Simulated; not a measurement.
# LaAl seen along its three axes

LaAl, orthorhombic, space group Cmcm (No. 63), with a = 9.389 Å, b = 7.663 Å and c = 5.645 Å. Cell and atoms were relaxed with PBE with D3(BJ) dispersion.

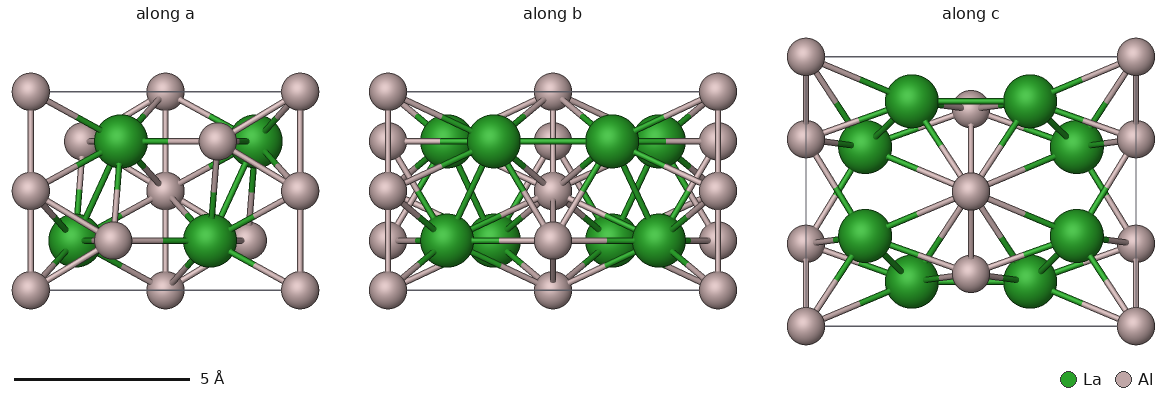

All three outlines are rectangles: b and c (7.66 by 5.65 Å) down a, a and c (9.39 by 5.65 Å) down b and a and b (9.39 by 7.66 Å) down c.

Atoms that lie behind one another merge in such a view: the 29 balls drawn show at 17 places down a, 23 places down b and 19 places down c.

Whether LaAl takes this structure at room conditions isn't tested here.

The run (cell relaxation, PBE+D3(BJ), LaAl, 8 atoms, k-mesh 6×6×6, cutoff 420 eV) took 26 s on 4 threads of Intel Xeon 6975P-C (Granite Rapids), shared host.
